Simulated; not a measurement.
# Run report: K₂Zn₃SiAs₄, single-point calculation

- system: K₂Zn₃SiAs₄ (C222, 10 atoms in the cell)
- method: DFT r2SCAN, scalar-relativistic, plane waves, PAW, no spin polarisation

The structure derives from a Materials Project entry. Figures and captions count atoms from 1; the log counts them from 0 in places.

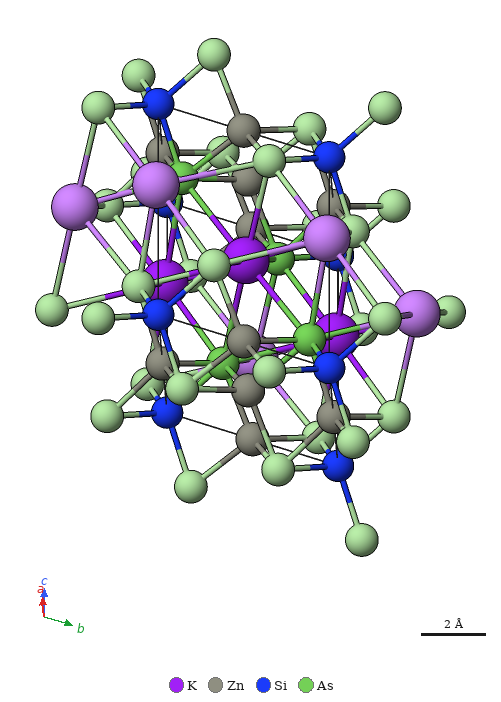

The structure (ball-and-stick view of the cell of the calculation, seen at an oblique angle; neighbours outside the cell are drawn fainter). An atom can appear more than once, as a periodic image.

## The input
```yaml
crystal:
  lattice:
    - [0.0, 0.0, 5.776483]
    - [-5.782748, 0.0, 0.0]
    - [2.891374, -7.257489, 0.0]
  atoms:
    - { symbol: K, position: [0.248531, 0.0, 0.5] }
    - { symbol: K, position: [0.751469, 0.5, 0.5] }
    - { symbol: Zn, position: [0.5, 0.5, 0.0] }
    - { symbol: Zn, position: [0.0, 0.5, 0.0] }
    - { symbol: Zn, position: [0.5, 0.0, 0.0] }
    - { symbol: Si, position: [0.0, 0.0, 0.0] }
    - { symbol: As, position: [0.766896, 0.127173, 0.788704] }
    - { symbol: As, position: [0.233104, 0.661531, 0.788704] }
    - { symbol: As, position: [0.233104, 0.338469, 0.211296] }
    - { symbol: As, position: [0.766896, 0.872827, 0.211296] }
basis:
  ecutwfc: 500
  fft_grid_basis: typed
kpoints:
  mp_grid: { grid: [6, 6, 6] }
hamiltonian:
  xc: r2scan
  pseudopotentials: { kind: paw }
scf:
  occupations: { method: gaussian, width: 0.05 }
output:
  forces: true
  stress: true
  eigenvalues: true
  bader: true
  write_density: true
  volumetric_format: npy
  elf: true
```

Launch command:
```bash
dft run input.yaml --threads 2 --pin off --max-ram 4096MiB --backend cpu --events-out ev --progress --plain --runs-dir out
```

## The program's output
```
Engine: dft, aarch64-unknown-linux-gnu
Pseudopotentials: kind: paw
Pseudopotential: K, paw, valence charge 9, recommended cutoff 500 eV (meta_gga), K.paw
Pseudopotential: Zn, paw, valence charge 12, recommended cutoff 500 eV (meta_gga), Zn.paw
Pseudopotential: Si, paw, valence charge 4, recommended cutoff 500 eV (meta_gga), Si.paw
Pseudopotential: As, paw, valence charge 15, recommended cutoff 500 eV (meta_gga), As.paw
Functional definition: r2SCAN
  parameter k0 = 0.174
  parameter k1 = 0.065
  parameter a1 = 4.9479
  exchange = r2scan_x(k0 = k0, k1 = k1, a1 = a1)
  correlation = r2scan_c
Crystal: 10 atoms, lattice volume = 242.429 Å³
Basis set: ecut = 500 eV, 6201 PW (Γ), exchange–correlation on 180×180×240 points (64 copies of the dense FFT grid, shifted against one another)
Bands: 71, of which v1, the nominal top of the filled ones, is band 59 counted from 1 (58 counted from 0)
Symmetry: 4 space group operations
Space group: C222 (ITA 21), of the structure as read, at distance tolerance 6.2e-5 Å
k-points: 52 of 216 (time reversal used)
Non-local potential: K, projectors of the file, l = 0: 3, l = 1: 2, l = 2: 2
Non-local potential: Zn, projectors of the file, l = 0: 2, l = 1: 2, l = 2: 3, l = 3: 1
Non-local potential: Si, projectors of the file, l = 0: 2, l = 1: 2, l = 2: 2
Non-local potential: As, projectors of the file, l = 0: 2, l = 1: 2, l = 2: 3, l = 3: 1
PAW form: soft (Blöchl's): semilocal exchange-correlation on the pseudo side does not see the compensation charge
PAW frozen core: K, regenerated for the run's functional (the file was generated under x = pbe(κ = 0.804, μ = 0.2195149727645171), c = pbe(β = 0.06672455060314922))
PAW frozen core: Zn, regenerated for the run's functional (the file was generated under x = pbe(κ = 0.804, μ = 0.2195149727645171), c = pbe(β = 0.06672455060314922))
PAW frozen core: Si, regenerated for the run's functional (the file was generated under x = pbe(κ = 0.804, μ = 0.2195149727645171), c = pbe(β = 0.06672455060314922))
PAW frozen core: As, regenerated for the run's functional (the file was generated under x = pbe(κ = 0.804, μ = 0.2195149727645171), c = pbe(β = 0.06672455060314922))
PAW one-centre angular grid: K, 302 points (default); XC on 160 Gauss nodes
PAW one-centre angular grid: Zn, 590 points (default); XC on 261 of its mesh's 2673 points in the sphere
PAW one-centre angular grid: Si, 302 points (default); XC on 160 Gauss nodes
PAW one-centre angular grid: As, 590 points (default); XC on 160 Gauss nodes
Initial density: superposition of atomic densities (neutral atoms: chi_scale 0, normalization atom), corrected by the library's trained network
Initial wavefunctions: pseudopotential atomic-orbital guess
Functional: x = r2scan, c = r2scan; τ floored in thin density (d = 2e-4 eV/Å³)
SCF iter   1: F=—  HF=-33163.762925 eV  |F-HF|=—  |Δ(HF+E_count)|=         —  Δρ=1.17e-2  dr2=2.70e-1  dr2_τ=1.85e-2  ethr=1.77e-3  ⟨swp⟩=7.0  Hψ=15506  notcnv=0  defer=59
preconditioner: auto → Resta (q_TF=auto, 2.420 Å⁻¹)  ε∞=4.2  [insulator: Δε(μ)=0.567 eV  Ē_g=11.409 eV  σ=0.050 eV  W_gap=1.00  n_scr=50 (ndim 8)  ℏωp=20.5 eV  f_vac=0.065  D(μ)=0.00/eV (n_scr^D=0)  ε∞_Penn≈4.2]
SCF iter   2: F=—  HF=-33163.755698 eV  |F-HF|=—  |Δ(HF+E_count)|=   7.23e-3  Δρ=2.32e-3  dr2=2.38e-2  dr2_τ=7.77e-4  ethr=2.29e-4  ⟨swp⟩=3.0  Hψ=6475  notcnv=0  defer=266
SCF iter   3: F=—  HF=-33163.749121 eV  |F-HF|=—  |Δ(HF+E_count)|=   6.58e-3  Δρ=2.65e-3  dr2=1.12e-2  dr2_τ=7.79e-5  ethr=2.02e-5  ⟨swp⟩=2.0  Hψ=5184  notcnv=0  defer=266
SCF iter   4: F=—  HF=-33163.747191 eV  |F-HF|=—  |Δ(HF+E_count)|=   1.93e-3  Δρ=4.84e-4  dr2=6.81e-4  dr2_τ=1.20e-5  ethr=9.46e-6  ⟨swp⟩=2.0  Hψ=4857  notcnv=0  defer=266
SCF iter   5: F=—  HF=-33163.747238 eV  |F-HF|=—  |Δ(HF+E_count)|=   4.69e-5  Δρ=2.01e-4  dr2=1.21e-4  dr2_τ=1.85e-6  ethr=5.77e-7  ⟨swp⟩=2.0  Hψ=5038  notcnv=0  defer=266
SCF iter   6: F=—  HF=-33163.747282 eV  |F-HF|=—  |Δ(HF+E_count)|=   4.41e-5  Δρ=8.98e-5  dr2=2.40e-5  dr2_τ=3.19e-7  ethr=1.02e-7  ⟨swp⟩=2.0  Hψ=6480  notcnv=0  defer=266
SCF iter   7: F=—  HF=-33163.747285 eV  |F-HF|=—  |Δ(HF+E_count)|=   2.84e-6  Δρ=3.07e-5  dr2=1.56e-6  dr2_τ=2.84e-8  ethr=2.03e-8  ⟨swp⟩=2.0  Hψ=5363  notcnv=0  defer=266
SCF iter   8: F=—  HF=-33163.747285 eV  |F-HF|=—  |Δ(HF+E_count)|=   3.18e-7  Δρ=1.86e-5  dr2=6.34e-7  dr2_τ=7.77e-9  ethr=1.32e-9  ⟨swp⟩=2.0  Hψ=4970  notcnv=0  defer=266
SCF iter   9: F=-33163.747285 eV  HF=-33163.747285 eV  |F-HF|=4.16e-8  |Δ(HF+E_count)|=   5.01e-9  Δρ=5.53e-6  dr2=8.12e-8  dr2_τ=1.71e-9  ethr=8.47e-11  ⟨swp⟩=9.9  Hψ=17380  notcnv=0
SCF 1 converged in 9 iterations: F = -33163.747285 eV  dr2 = 8.12e-8
  greatest PAW one-centre occupation: 0.999 electrons in one spin orbital (limit 2), on the As atom at site 8 (counted from 0), in its partial waves of l = 2
```

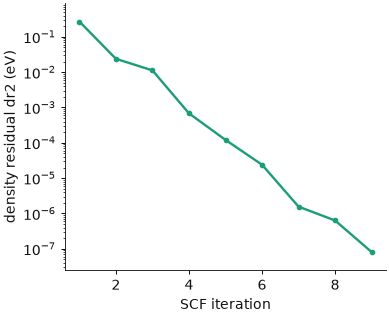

Convergence of the self-consistent field: density residual dr2 against the SCF iteration. The residual falls at every step.

```
SCF converged after 9 iterations
Free energy (F): -33163.747285 eV
Harris-Foulkes:  -33163.747285 eV  (|F-HF|=4.16e-8)
Internal energy: -33163.747285 eV  (E = F + TS)
E sigma→0 (E₀):  -33163.747285 eV
Fermi energy:    7.122353 eV
--- Per-component energies (eV) ---
  E_band       = -1283.026975
  E_kinetic    = 1351.227882
  E_local      = -16214.494349  (includes V_loc(G=0)·N_el)
  E_nonlocal   = -780.838744
  E_hartree    = 7815.585218
  E_xc         = -988.115822
  E_vxc        = -921.384993  (∫ρ·V_xc dr)
  E_paw        = -15033.596023  (= ΣΔE_a)
  E_vpaw       = -399.970205  (= ΣTr[D̂ρ^β])
  E_aug_tail   = -0.000174  (compensation charges beyond the density's cutoff)
  E_vtau       = 51.264111  (kinetic-family band-sum trace: ∫τ·v_τ [+ j·A + Jᵃ·Aᵃ] dr)
  E_ewald      = -9306.668983
  E_core_change = -6.846290  (= ΣΔE_core)
  E_smearing   = -0.000000  (= −TS)
  E_closure    = 0.000000  (closes the sum)
  Σ components = -33163.747285   (vs F -33163.747285, Δ=0.00e0)
--- Forces (eV/Å), atoms counted from 1 ---
  atom   1  K      0.00000000     0.00000000     0.02591601
  atom   2  K      0.00000000     0.00000000    -0.02591601
  atom   3  Zn     0.00000000     0.00000000     0.00000000
  atom   4  Zn     0.00000000     0.00000000     0.00000000
  atom   5  Zn     0.00000000     0.00000000     0.00000000
  atom   6  Si     0.00000000     0.00000000     0.00000000
  atom   7  As     0.01077021    -0.38832715     0.01335315
  atom   8  As    -0.01077021    -0.38832715    -0.01335315
  atom   9  As     0.01077021     0.38832715    -0.01335315
  atom  10  As    -0.01077021     0.38832715     0.01335315
  max |Σ_I F_I| component: 5.55e-17 eV/Å
--- Stress (GPa, compression-positive) ---
       -2.000274       0.000000       0.000000
        0.000000      -2.086588       0.000000
        0.000000       0.000000      -2.031798
  P = ⅓ Tr σ = -2.0396 GPa (-20.396 kbar)
--- Band table (eV; the first three rows and the last of 52) ---
  k-point 0: bands = ["-28.5798", "-28.5785", "-28.5778", "-28.5778", "-28.5605", "-28.5599", "-28.5590", "-28.5588", "-28.5480", "-28.5480", "-28.5480", "-28.5472", "-28.5133", "-28.5130", "-28.5130", "-28.5127", "-28.5086", "-28.5084", "-28.5074", "-28.5073", "-25.0906", "-25.0742", "-7.8880", "-7.8869", "-7.8425", "-7.7876", "-7.7627", "-7.7539", "-5.9527", "-3.9943", "-3.8449", "-3.7743", "-1.1301", "-0.6529", "-0.5434", "-0.4471", "-0.4317", "-0.4311", "-0.2368", "-0.1904", "-0.1821", "-0.1737", "-0.1210", "-0.0685", "-0.0481", "-0.0390", "-0.0324", "0.7957", "2.0452", "2.3009", "3.2729", "3.4534", "3.6372", "4.4992", "4.8183", "5.0525", "6.5360", "6.8050", "6.8543", "7.3804", "8.9310", "8.9315", "9.2196", "9.2723", "10.1903", "10.3219", "10.4547", "11.7221", "11.9570", "12.0393", "12.5471"]
  k-point 1: bands = ["-28.5798", "-28.5785", "-28.5778", "-28.5778", "-28.5604", "-28.5599", "-28.5590", "-28.5588", "-28.5480", "-28.5480", "-28.5480", "-28.5472", "-28.5133", "-28.5130", "-28.5130", "-28.5127", "-28.5086", "-28.5084", "-28.5074", "-28.5073", "-25.0906", "-25.0742", "-7.8881", "-7.8867", "-7.8476", "-7.7876", "-7.7627", "-7.7539", "-5.9279", "-4.0342", "-3.8451", "-3.7741", "-1.1196", "-0.6529", "-0.5380", "-0.4545", "-0.4323", "-0.4308", "-0.2368", "-0.1904", "-0.1811", "-0.1747", "-0.1208", "-0.0700", "-0.0481", "-0.0391", "-0.0324", "0.8118", "2.0453", "2.4011", "3.2795", "3.4451", "3.6314", "4.4991", "4.8208", "5.0477", "6.1236", "6.8179", "6.8481", "7.4418", "8.8452", "9.2365", "9.3472", "9.3705", "10.0348", "10.1795", "10.5586", "11.8287", "11.9191", "12.1061", "12.6533"]
  k-point 2: bands = ["-28.5798", "-28.5785", "-28.5778", "-28.5778", "-28.5603", "-28.5600", "-28.5590", "-28.5588", "-28.5480", "-28.5480", "-28.5480", "-28.5472", "-28.5133", "-28.5130", "-28.5130", "-28.5127", "-28.5085", "-28.5084", "-28.5074", "-28.5073", "-25.0905", "-25.0742", "-7.8884", "-7.8863", "-7.8576", "-7.7876", "-7.7628", "-7.7540", "-5.8762", "-4.1149", "-3.8455", "-3.7736", "-1.0998", "-0.6529", "-0.5234", "-0.4729", "-0.4332", "-0.4306", "-0.2368", "-0.1904", "-0.1793", "-0.1763", "-0.1203", "-0.0727", "-0.0481", "-0.0407", "-0.0309", "0.8408", "2.0453", "2.6542", "3.2807", "3.4117", "3.6327", "4.4992", "4.8228", "5.0487", "5.4809", "6.8200", "6.8517", "7.4649", "8.7066", "9.2684", "9.3766", "10.0336", "10.0379", "10.1790", "10.8045", "11.7970", "11.8883", "12.0492", "12.6042"]
  k-point 51: bands = ["-28.5794", "-28.5785", "-28.5779", "-28.5779", "-28.5603", "-28.5600", "-28.5589", "-28.5589", "-28.5480", "-28.5479", "-28.5479", "-28.5473", "-28.5132", "-28.5132", "-28.5130", "-28.5128", "-28.5083", "-28.5083", "-28.5077", "-28.5074", "-25.0822", "-25.0822", "-7.9323", "-7.9307", "-7.8043", "-7.8030", "-7.7458", "-7.7457", "-5.2242", "-4.2598", "-4.2573", "-4.1385", "-0.6532", "-0.4303", "-0.4268", "-0.4009", "-0.3200", "-0.2817", "-0.2813", "-0.2792", "-0.2780", "-0.2699", "-0.2545", "-0.2522", "-0.1388", "-0.1381", "-0.1106", "0.7462", "1.4655", "1.7860", "1.8059", "4.7266", "4.9119", "5.2185", "5.3274", "5.9376", "6.0287", "6.0615", "6.8052", "8.1433", "8.8254", "9.4932", "9.7083", "10.1666", "10.3728", "10.9440", "11.3295", "11.9510", "12.0848", "12.3033", "12.3825"]
--- Bader charges: 10 sites ---
  site symbol  charge [e]  shift [e]
     0      K      0.8155     0.0000
     1      K      0.8155     0.0000
     2     Zn      0.5257     0.0030
     3     Zn      0.5571     0.0028
     4     Zn      0.5561     0.0028
     5     Si      0.8588     0.0027
     6     As     -1.0322     0.0028
     7     As     -1.0322     0.0028
     8     As     -1.0322     0.0028
     9     As     -1.0322     0.0028
  estimated error of the sums over rays = 4.2e-4 e
```

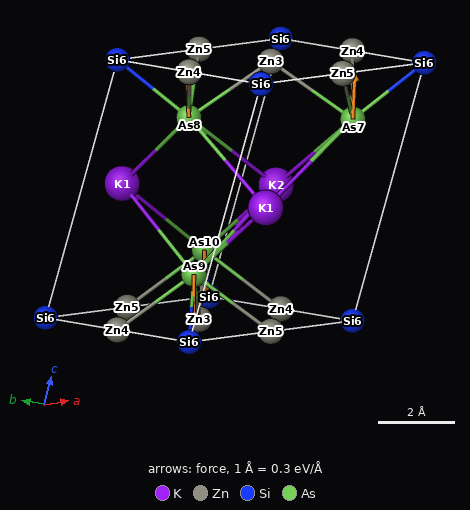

Forces on the atoms as orange arrows (ball-and-stick view of the cell of the calculation, seen at an oblique angle; atoms are numbered from 1 in the order of the input); the smallest are left out. The largest act on all 4 As atoms (0.39 eV/Å). The geometry is not a stationary point of this energy.

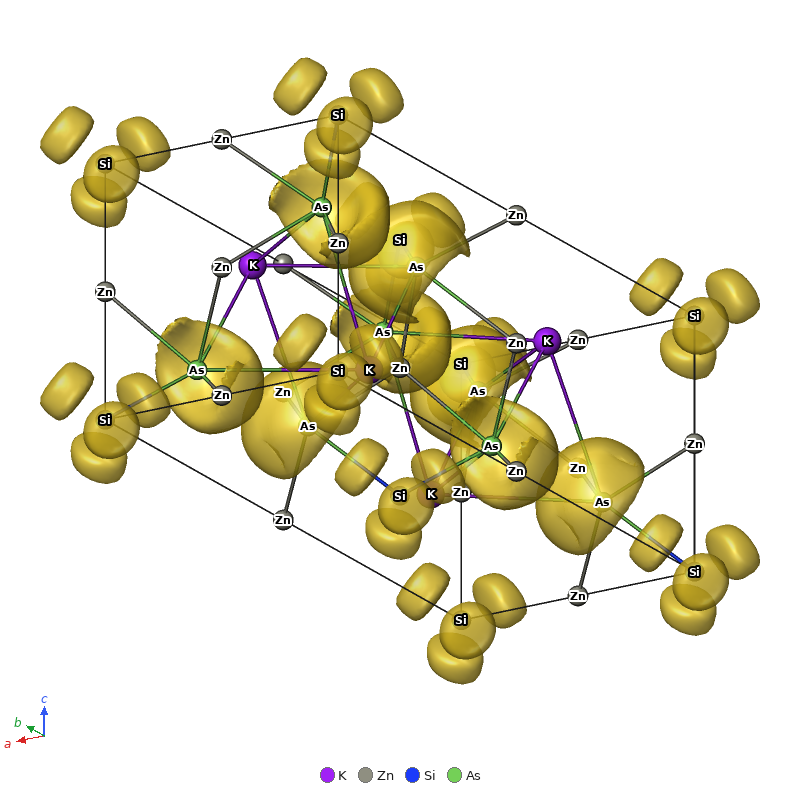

Isosurface of the electron localisation function at 0.7 (yellow), seen at an oblique angle. Only the valence region is drawn (cores and ρ < 0.01 e/Å³ removed). Sticks mark near contacts. The outline is the cell set on symmetry axes. Along the contacts the grid gives the following. Si–As (2.44 Å): the ELF peaks at about 0.85 between the atoms, which marks a shared electron pair. Zn–As (2.56 Å): the ELF is about 0.55 at the midpoint. Core electrons are frozen (PAW), so the fields are smoothed inside the atomic spheres.

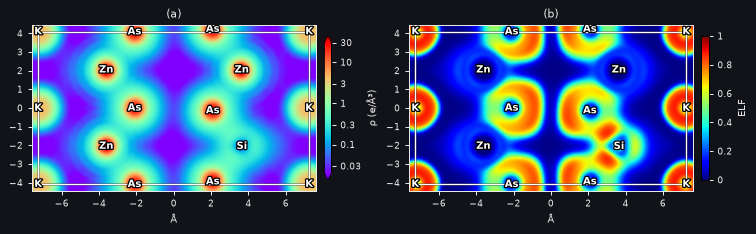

(a) valence charge density (pseudo); (b) electron localisation function on the (101) plane of the conventional cell. The section cuts through K, Zn, Si and As sites. Si–As (2.44 Å): the density is about 0.52 e/Å³ at the midpoint; the ELF peaks at about 0.85 between the atoms, which marks a shared electron pair. Zn–As (2.56 Å): ρ at the midpoint is about 0.35 e/Å³; the ELF is about 0.55 at the midpoint. Zn–As (2.67 Å): ρ is about 0.31 e/Å³ halfway; the ELF is about 0.55 at the midpoint. Away from the nuclei the density in this plane falls to 0.01 e/Å³ at its lowest. The strong features right at K lie inside the PAW spheres (semicore, d or f shells) and say nothing about bonding.

## Summary

- outcome: converged
- space group (tolerance 0.01 Å): C222 (21)
- electrons treated: 118
- free energy: −33163.7473 eV
- Fermi energy: 7.122 eV
- gap on the k-point mesh: 0.52 eV
- pressure: −2.04 GPa
- largest force (length of the vector): 0.389 eV/Å
- hardware: 2 threads of Arm Neoverse N1, 98 GiB of memory available, shared host
- wall time: 4.6 min (CPU time 9.2 min)
- peak memory: 1.4 GiB
